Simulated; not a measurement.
**SrAlO: single-point calculation**

SrAlO (6 atoms in the cell), computed with DFT PBE, scalar-relativistic, plane waves, PAW, spin-polarised.

The structure was made by a generator, so it may or may not be a known phase. Figures and captions count atoms from 1; the log counts them from 0 in places.

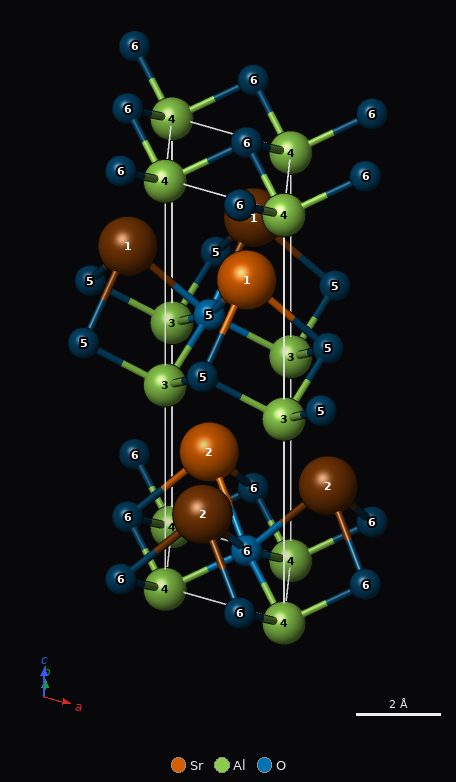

**Figure 1.** The input geometry (ball-and-stick view of the cell of the calculation, seen at an oblique angle; neighbours outside the cell are drawn fainter; atoms are numbered from 1 in the order of the input).

Input file:
```yaml
crystal:
  lattice:
    - [3.3917094018, 0.0, 0.0]
    - [-1.6958547009, 2.9373065042, 0.0]
    - [0.0, 0.0, 10.9184315471]
  atoms:
    - { symbol: Sr, position: [0.6666666667, 0.3333333333, 0.7567897342] }
    - { symbol: Sr, position: [0.3333333333, 0.6666666667, 0.2567897342] }
    - { symbol: Al, position: [0.0, 0.0, 0.4944844349] }
    - { symbol: Al, position: [0.0, 0.0, 0.9944844349] }
    - { symbol: O, position: [0.3333333333, 0.6666666667, 0.5933638509], spin: 1.0 }
    - { symbol: O, position: [0.6666666667, 0.3333333333, 0.0933638509], spin: 1.0 }
basis:
  ecutwfc: 420
kpoints:
  mp_grid: { grid: [6, 6, 2] }
hamiltonian:
  xc: pbe
scf:
  occupations: { method: gaussian, width: 0.1 }
  lower_state_search: "off"
output:
  forces: true
  stress: true
  eigenvalues: true
  populations: true
magnetization:
  spin_polarized: true
```

Machine: 1 thread of Intel Xeon @ 2.70GHz, 189 GiB of memory available, shared host.

Launched with:
```bash
dft run input.yaml --threads 1 --pin off --max-ram 2560MiB --backend cpu --events-out ev --progress --plain --runs-dir out
```

What the program printed:
```
Engine: dft, x86_64-unknown-linux-gnu
Pseudopotentials: kind: paw
Pseudopotential: Sr, paw, valence charge 10, recommended cutoff 420 eV (normal), Sr.paw
Pseudopotential: Al, paw, valence charge 3, recommended cutoff 420 eV (normal), Al.paw
Pseudopotential: O, paw, valence charge 6, recommended cutoff 420 eV (normal), O.paw
Functional definition: PBE
  parameter kappa = 0.804
  parameter beta = 0.06672455060314922
  exchange = pbe_x(kappa = kappa, mu = beta*pi^2/3)
  correlation = pbe_c(beta = beta)
Crystal: 6 atoms, lattice volume = 108.775 Å³
Basis set: ecut = 420 eV, 2137 PW (Γ), exchange–correlation on 48×48×150 points (8 copies of the dense FFT grid, shifted against one another)
Bands: 26, of which v1, the nominal top of the filled ones, is band 19 counted from 1 (18 counted from 0)
Symmetry: 12 space group operations
Space group: P63mc (ITA 186), of the structure as read, at distance tolerance 4.8e-5 Å
Magnetic group: BNS 186.203 (UNI 1433), of the structure as read, at distance tolerance 4.8e-5 Å
k-points: 14 of 72
Non-local potential: Sr, projectors of the file, l = 0: 3, l = 1: 2, l = 2: 2
Non-local potential: Al, projectors of the file, l = 0: 2, l = 1: 2, l = 2: 1
Non-local potential: O, projectors of the file, l = 0: 2, l = 1: 2, l = 2: 1
PAW form: soft (Blöchl's): semilocal exchange-correlation on the pseudo side does not see the compensation charge
PAW one-centre angular grid: Sr, 110 points (default); XC on 64 Gauss nodes
PAW one-centre angular grid: Al, 110 points (default); XC on 64 Gauss nodes
PAW one-centre angular grid: O, 110 points (default); XC on 64 Gauss nodes
Initial density: superposition of atomic densities (chi_scale 0.1, normalization cell, long waves kept (reshape's long-wave potential 0.14 eV rms))
Starting moments: Σ|m| = 2 μB on 2 of 6 sites
Initial wavefunctions: pseudopotential atomic-orbital guess
Functional: x = pbe(κ = 0.804, μ = 0.2195149727645171), c = pbe(β = 0.06672455060314922)
SCF iter   1: F=—  HF=-9311.297243 eV  |F-HF|=—  |Δ(HF+E_count)|=         —  Δρ=1.09e-1 (↑1.09e-1 ↓7.28e-2)  dr2=7.84e1  dr2_m=4.04e-1  M=0.873 μB ∫|m|=1.214 μB  β_m=0.30  ethr=3.10e-3  ⟨swp⟩=11.8  Hψ=5376  notcnv=0
preconditioner: auto → Kerker (q_TF=auto, 2.290 Å⁻¹)  [metal: Δε(μ)=0.058 eV  Ē_g=12.357 eV  σ=0.100 eV  W_gap=0.32  n_scr=24 (ndim 8)  ℏωp=20.8 eV  f_vac=0.000  D(μ)=4.99/eV (n_scr^D=52)]
spin=Collinear: Kerker preconditioning applied to the charge; magnetization (m = ρ↑ − ρ↓) channel mixes plain (no charge-response kernel on spin).
SCF iter   2: F=—  HF=-9303.484935 eV  |F-HF|=—  |Δ(HF+E_count)|=    7.81e0  Δρ=3.70e-2 (↑3.70e-2 ↓3.41e-2)  dr2=1.35e1  dr2_m=6.82e-1  M=0.365 μB ∫|m|=0.692 μB  β_m=0.30  ethr=3.10e-3  ⟨swp⟩=3.9  Hψ=1923  notcnv=0  defer=61
SCF iter   3: F=—  HF=-9302.057477 eV  |F-HF|=—  |Δ(HF+E_count)|=    1.43e0  Δρ=2.79e-2 (↑2.74e-2 ↓2.79e-2)  dr2=7.91e0  dr2_m=4.21e-1  M=0.346 μB ∫|m|=0.589 μB  β_m=0.30  ethr=3.10e-3  ⟨swp⟩=3.4  Hψ=1244  notcnv=0  defer=65
SCF iter   4: F=—  HF=-9299.921716 eV  |F-HF|=—  |Δ(HF+E_count)|=    2.14e0  Δρ=1.90e-2 (↑1.90e-2 ↓1.87e-2)  dr2=6.77e-1  dr2_m=2.77e-1  M=0.200 μB ∫|m|=0.390 μB  β_m=0.30  ethr=3.10e-3  ⟨swp⟩=5.5  Hψ=2040  notcnv=0  defer=58
SCF iter   5: F=—  HF=-9299.912423 eV  |F-HF|=—  |Δ(HF+E_count)|=   9.29e-3  Δρ=1.40e-2 (↑1.33e-2 ↓1.40e-2)  dr2=3.29e-1  dr2_m=1.62e-1  M=0.217 μB ∫|m|=0.356 μB  β_m=0.30  ethr=1.78e-3  ⟨swp⟩=3.2  Hψ=1145  notcnv=0  defer=52
SCF iter   6: F=—  HF=-9299.865662 eV  |F-HF|=—  |Δ(HF+E_count)|=   4.68e-2  Δρ=9.97e-3 (↑9.66e-3 ↓9.97e-3)  dr2=1.61e-2  dr2_m=9.14e-2  M=0.309 μB ∫|m|=0.374 μB  β_m=0.30  ethr=8.65e-4  ⟨swp⟩=3.9  Hψ=1276  notcnv=0  defer=52
SCF iter   7: F=—  HF=-9299.880727 eV  |F-HF|=—  |Δ(HF+E_count)|=   1.51e-2  Δρ=7.60e-3 (↑7.53e-3 ↓7.60e-3)  dr2=8.67e-3  dr2_m=5.61e-2  M=0.306 μB ∫|m|=0.354 μB  β_m=0.30  ethr=4.24e-5  ⟨swp⟩=2.6  Hψ=1365  notcnv=0  defer=52
SCF iter   8: F=—  HF=-9299.891529 eV  |F-HF|=—  |Δ(HF+E_count)|=   1.08e-2  Δρ=6.00e-3 (↑6.00e-3 ↓5.60e-3)  dr2=1.03e-3  dr2_m=3.34e-2  M=0.342 μB ∫|m|=0.368 μB  β_m=0.30  ethr=2.28e-5  ⟨swp⟩=2.1  Hψ=1118  notcnv=0  defer=52
Mixer restart at iter 8: flushing history
spin-set hold released at iteration 8 (site moments contracting): the magnetisation degrees of freedom join the quasi-Newton model from the next iteration; the mixer history was flushed
SCF iter   9: F=—  HF=-9299.898708 eV  |F-HF|=—  |Δ(HF+E_count)|=   7.18e-3  Δρ=4.55e-3 (↑4.55e-3 ↓4.50e-3)  dr2=7.39e-4  dr2_m=2.03e-2  M=0.371 μB ∫|m|=0.385 μB  β_m=0.63  ethr=2.70e-6  ⟨swp⟩=2.0  Hψ=1033  notcnv=0  defer=52
SCF iter  10: F=—  HF=-9299.914215 eV  |F-HF|=—  |Δ(HF+E_count)|=   1.55e-2  Δρ=1.06e-3 (↑1.06e-3 ↓7.86e-4)  dr2=1.06e-3  dr2_m=6.87e-4  M=0.559 μB ∫|m|=0.559 μB  β_m=0.71  ethr=1.94e-6  ⟨swp⟩=3.0  Hψ=1457  notcnv=0  defer=52
SCF iter  11: F=—  HF=-9299.917326 eV  |F-HF|=—  |Δ(HF+E_count)|=   3.11e-3  Δρ=9.58e-4 (↑9.58e-4 ↓8.78e-4)  dr2=1.03e-3  dr2_m=7.71e-4  M=0.660 μB ∫|m|=0.660 μB  β_m=0.86  ethr=1.94e-6  ⟨swp⟩=2.1  Hψ=1113  notcnv=0  defer=52
SCF iter  12: F=—  HF=-9299.922462 eV  |F-HF|=—  |Δ(HF+E_count)|=   5.14e-3  Δρ=9.71e-4 (↑9.71e-4 ↓8.85e-4)  dr2=1.68e-3  dr2_m=7.61e-4  M=0.796 μB ∫|m|=0.796 μB  β_m=0.93  ethr=1.94e-6  ⟨swp⟩=2.2  Hψ=1167  notcnv=0  defer=52
SCF iter  13: F=—  HF=-9299.921501 eV  |F-HF|=—  |Δ(HF+E_count)|=   9.60e-4  Δρ=9.82e-4 (↑9.82e-4 ↓8.95e-4)  dr2=1.59e-3  dr2_m=7.80e-4  M=0.773 μB ∫|m|=0.773 μB  β_m=0.96  ethr=1.94e-6  ⟨swp⟩=1.3  Hψ=708  notcnv=0  defer=52
SCF iter  14: F=—  HF=-9299.922347 eV  |F-HF|=—  |Δ(HF+E_count)|=   8.46e-4  Δρ=9.42e-4 (↑9.42e-4 ↓8.79e-4)  dr2=1.29e-3  dr2_m=7.48e-4  M=0.794 μB ∫|m|=0.794 μB  β_m=0.04  ethr=1.94e-6  ⟨swp⟩=1.7  Hψ=722  notcnv=0  defer=52
SCF iter  15: F=—  HF=-9299.921856 eV  |F-HF|=—  |Δ(HF+E_count)|=   4.91e-4  Δρ=1.02e-3 (↑9.22e-4 ↓1.02e-3)  dr2=1.44e-4  dr2_m=9.02e-4  M=0.780 μB ∫|m|=0.780 μB  β_m=0.26  ethr=1.94e-6  ⟨swp⟩=2.9  Hψ=1337  notcnv=0  defer=52
SCF iter  16: F=—  HF=-9299.928057 eV  |F-HF|=—  |Δ(HF+E_count)|=   6.20e-3  Δρ=5.94e-4 (↑5.91e-4 ↓5.94e-4)  dr2=1.29e-4  dr2_m=3.25e-4  M=0.920 μB ∫|m|=0.920 μB  β_m=0.66  ethr=3.78e-7  ⟨swp⟩=3.1  Hψ=1344  notcnv=0  defer=52
SCF iter  17: F=—  HF=-9299.927240 eV  |F-HF|=—  |Δ(HF+E_count)|=   8.17e-4  Δρ=6.93e-4 (↑6.93e-4 ↓6.74e-4)  dr2=1.07e-4  dr2_m=4.56e-4  M=0.899 μB ∫|m|=0.899 μB  β_m=0.54  ethr=3.39e-7  ⟨swp⟩=2.2  Hψ=1146  notcnv=0  defer=50
SCF iter  18: F=—  HF=-9299.930228 eV  |F-HF|=—  |Δ(HF+E_count)|=   2.99e-3  Δρ=2.14e-4 (↑2.14e-4 ↓2.04e-4)  dr2=5.05e-6  dr2_m=4.25e-5  M=0.974 μB ∫|m|=0.974 μB  β_m=0.88  ethr=2.80e-7  ⟨swp⟩=3.5  Hψ=1471  notcnv=0  defer=50
SCF iter  19: F=—  HF=-9299.930496 eV  |F-HF|=—  |Δ(HF+E_count)|=   2.67e-4  Δρ=4.40e-5 (↑4.20e-5 ↓4.40e-5)  dr2=1.72e-6  dr2_m=1.58e-6  M=0.999 μB ∫|m|=0.999 μB  β_m=0.94  ethr=1.33e-8  ⟨swp⟩=3.8  Hψ=1792  notcnv=0  defer=50
SCF iter  20: F=—  HF=-9299.930501 eV  |F-HF|=—  |Δ(HF+E_count)|=   4.92e-6  Δρ=1.72e-5 (↑1.72e-5 ↓1.50e-5)  dr2=5.78e-7  dr2_m=1.96e-7  M=0.997 μB ∫|m|=0.997 μB  β_m=0.97  ethr=4.54e-9  ⟨swp⟩=2.3  Hψ=1141  notcnv=0  defer=50
SCF iter  21: F=—  HF=-9299.930500 eV  |F-HF|=—  |Δ(HF+E_count)|=   8.93e-7  Δρ=2.47e-5 (↑1.89e-5 ↓2.47e-5)  dr2=5.28e-7  dr2_m=3.65e-7  M=0.998 μB ∫|m|=0.998 μB  β_m=0.83  ethr=1.52e-9  ⟨swp⟩=2.4  Hψ=1200  notcnv=0  defer=50
iter 22 did not close the SCF: its close was put off for a magnetic moment that had not settled (scf_convergence_deferred on its scf_iter line)
SCF iter  22: F=-9299.930501 eV  HF=-9299.930501 eV  |F-HF|=1.02e-8  |Δ(HF+E_count)|=   1.86e-6  Δρ=2.36e-6 (↑1.97e-6 ↓2.36e-6)  dr2=6.70e-9  dr2_m=3.51e-9  M=0.996 μB ∫|m|=0.996 μB  β_m=0.92  ethr=2.63e-10  ⟨swp⟩=12.2  Hψ=5173  notcnv=0
iter 23 did not close the SCF: its close was put off for a magnetic moment that had not settled (scf_convergence_deferred on its scf_iter line)
SCF iter  23: F=-9299.930502 eV  HF=-9299.930502 eV  |F-HF|=6.20e-10  |Δ(HF+E_count)|=   1.80e-8  Δρ=6.14e-7 (↑6.14e-7 ↓6.06e-7)  dr2=7.37e-10  dr2_m=2.93e-10  M=0.996 μB ∫|m|=0.996 μB  β_m=0.96  ethr=1.76e-11  ⟨swp⟩=2.0  Hψ=2051  notcnv=0
SCF iter  24: F=-9299.930502 eV  HF=-9299.930502 eV  |F-HF|=4.18e-11  |Δ(HF+E_count)|=   1.30e-9  Δρ=1.39e-7 (↑1.39e-7 ↓1.20e-7)  dr2=2.18e-11  dr2_m=1.37e-11  M=0.996 μB ∫|m|=0.997 μB  ethr=1.94e-12  ⟨swp⟩=1.0  Hψ=1955  notcnv=0
SCF 1 converged in 24 iterations: F = -9299.930502 eV  dr2 = 2.18e-11
  greatest PAW one-centre occupation: 0.987 electrons in one spin orbital (limit 2), on the Sr atom at site 1 (counted from 0), in its partial waves of l = 0
```

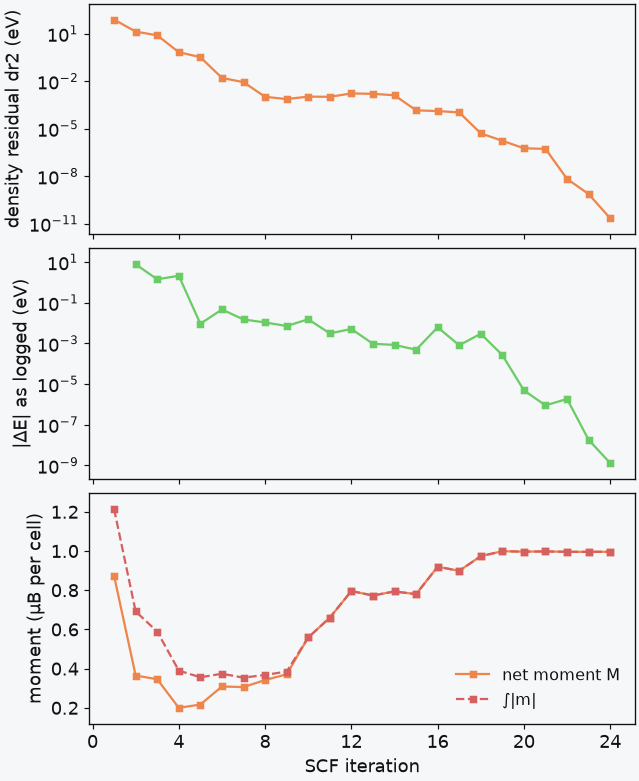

**Figure 2.** Convergence of the self-consistent field: density residual dr2, size of the energy change and magnetic moment against the SCF iteration. The residual falls almost steadily, with no more than small rises. The net moment goes from 0.9 to 1.0 μB per cell, with excursions between 0.2 and 1.0 on the way.

```
SCF converged after 24 iterations
Magnetization: 0.9965 μB (19.4982 up, 18.5018 down)
Absolute magnetization: 0.9965 μB (∫|ρ↑−ρ↓|, with the PAW one-centre terms)
Spin contamination: 0.0076 ħ² per cell (⟨S²⟩ above its minimum at these occupations)
Per-site moments (μB) at R_I (Å): [(0.08640273975731898, 1.0928124329206317), (0.08640273975731903, 1.0928124329206317), (0.018576223975629153, 0.9223889198503503), (0.018576223975629167, 0.9223889198503503), (0.02956926138323494, 0.9223889198503503), (0.02956926138323497, 0.9223889198503503)]
Free energy (F): -9299.930502 eV
Harris-Foulkes:  -9299.930502 eV  (|F-HF|=4.18e-11)
Internal energy: -9299.915310 eV  (E = F + TS)
E sigma→0 (E₀):  -9299.922906 eV
Entropy (-TS):   -0.015191 eV (-2.532 meV/atom)
Fermi energy:    9.616011 eV
--- Per-component energies (eV) ---
  E_band       = -151.962678
  E_kinetic    = 887.101205
  E_local      = -2121.753496  (includes V_loc(G=0)·N_el)
  E_nonlocal   = 520.132559
  E_hartree    = 646.214447
  E_xc         = -575.080727
  E_vxc        = -572.350899  (∫ρ·V_xc dr)
  E_paw        = -6638.026241  (= ΣΔE_a)
  E_vpaw       = -157.525592  (= ΣTr[D̂ρ^β])
  E_aug_tail   = 0.004707  (compensation charges beyond the density's cutoff)
  E_ewald      = -2018.507763
  E_smearing   = -0.015191  (= −TS)
  E_closure    = 0.000000  (closes the sum)
  Σ components = -9299.930502   (vs F -9299.930502, Δ=0.00e0)
--- Forces (eV/Å), atoms counted from 1 ---
  atom   1  Sr     0.00000000     0.00000000    -0.04899027
  atom   2  Sr     0.00000000    -0.00000000    -0.04899027
  atom   3  Al     0.00000000     0.00000000     0.21691225
  atom   4  Al     0.00000000    -0.00000000     0.21691225
  atom   5  O      0.00000000     0.00000000    -0.16793021
  atom   6  O     -0.00000000    -0.00000000    -0.16793021
  max |Σ_I F_I| component: 1.64e-5 eV/Å
--- Stress (GPa, compression-positive) ---
        0.206839       0.000000       0.000000
       -0.000000       0.206839       0.000000
       -0.000000       0.000000       1.322346
  P = ⅓ Tr σ = 0.5787 GPa (5.787 kbar)
--- Band table (eV; the first three rows and the last of 28) ---
  k-point 0 ↑: bands = ["-26.2608", "-26.2603", "-10.5924", "-10.5023", "-8.0106", "-7.8553", "-7.7639", "-7.7639", "-7.7634", "-7.7634", "2.2532", "2.7751", "4.8562", "4.8562", "4.8736", "4.8736", "5.1164", "6.8691", "7.8624", "9.7433", "10.4339", "10.6682", "12.7640", "12.7640", "12.8322", "12.8322"]
  k-point 1 ↑: bands = ["-26.2606", "-26.2606", "-10.5485", "-10.5485", "-7.9320", "-7.9320", "-7.7637", "-7.7637", "-7.7637", "-7.7637", "2.4818", "2.4818", "4.8650", "4.8650", "4.8650", "4.8650", "5.8074", "5.8074", "8.9968", "8.9968", "10.5540", "10.5540", "12.8014", "12.8014", "12.8014", "12.8014"]
  k-point 2 ↑: bands = ["-26.2168", "-26.2164", "-10.4849", "-10.4110", "-8.1804", "-8.1623", "-7.8987", "-7.8403", "-7.8395", "-7.7971", "2.5418", "2.6718", "4.1291", "4.2965", "4.7323", "4.7551", "5.9687", "6.8172", "8.8680", "10.1068", "10.5996", "11.1513", "11.8397", "12.1122", "13.2853", "13.5666"]
  k-point 13 ↓: bands = ["-25.9845", "-25.9845", "-10.0712", "-10.0712", "-8.5539", "-8.5539", "-8.1939", "-8.1939", "-8.0491", "-8.0491", "2.6179", "2.6179", "3.4377", "3.4377", "4.3064", "4.3064", "8.2182", "8.2182", "9.6063", "9.6063", "11.4132", "11.4132", "11.8892", "11.8892", "13.4293", "13.4293"]
--- Löwdin populations: 6 sites ---
  site symbol       q [e]    m [muB]
     0     Sr      8.4649     0.0788
     1     Sr      8.4649     0.0788
     2     Al      3.0714     0.1683
     3     Al      3.0714     0.1683
     4      O      6.9209     0.0395
     5      O      6.9209     0.0395
  spilling = 0.028570 (of n_electrons = 38.000000)
```

File populations.tsv:
```
# site	symbol	l	j	q_up	q_dn
# orbitals = lowdin
# n_electrons = 38.000000
# spilling = 0.028570
0	Sr	0_4S	-	0.965170	0.962788
0	Sr	0_5S	-	0.328053	0.254161
0	Sr	1_4P	-	2.978597	2.976105
1	Sr	0_4S	-	0.965170	0.962788
1	Sr	0_5S	-	0.328053	0.254161
1	Sr	1_4P	-	2.978597	2.976105
2	Al	0_3S	-	0.631536	0.608735
2	Al	1_3P	-	0.988277	0.842817
3	Al	0_3S	-	0.631536	0.608735
3	Al	1_3P	-	0.988277	0.842817
4	O	0_2S	-	0.915898	0.905365
4	O	1_2P	-	2.564314	2.535356
5	O	0_2S	-	0.915898	0.905365
5	O	1_2P	-	2.564314	2.535356
```

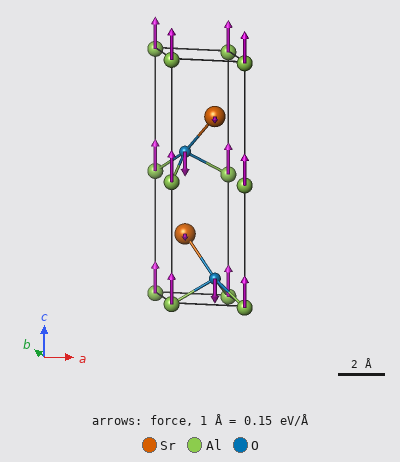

**Figure 3.** Forces on the atoms as pink arrows (ball-and-stick view of the cell of the calculation, seen slightly off an axis). The largest act on Al3, Al4 (0.22 eV/Å); O5, O6 (0.17 eV/Å). Atoms are counted from 1 in the order of the input and aren't labelled in the picture. The geometry is not a stationary point of this energy.

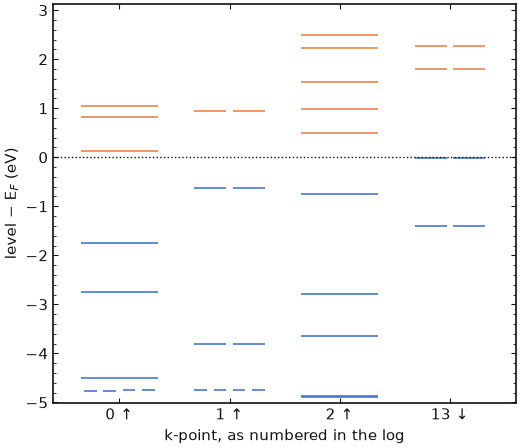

**Figure 4.** Kohn–Sham levels near the Fermi level (dotted) at the few k-points that the log prints; levels within 0.02 eV of each other stand side by side. The system is metallic on the full mesh.

Key numbers:

```json
{"quantity": "outcome", "value": "converged"}
{"quantity": "space group (tolerance 0.01 Å)", "value": "P6₃mc (186)"}
{"quantity": "electrons treated", "value": "38"}
{"quantity": "free energy", "value": "−9299.9305 eV"}
{"quantity": "Fermi energy", "value": "9.616 eV"}
{"quantity": "gap on the k-point mesh", "value": "none (metallic)"}
{"quantity": "net moment of the cell", "value": "1.00 μB"}
{"quantity": "integrated absolute moment", "value": "1.00 μB"}
{"quantity": "pressure", "value": "0.58 GPa"}
{"quantity": "largest force (length of the vector)", "value": "0.217 eV/Å"}
{"quantity": "wall time", "value": "25 s"}
{"quantity": "peak memory", "value": "0.38 GiB"}
```
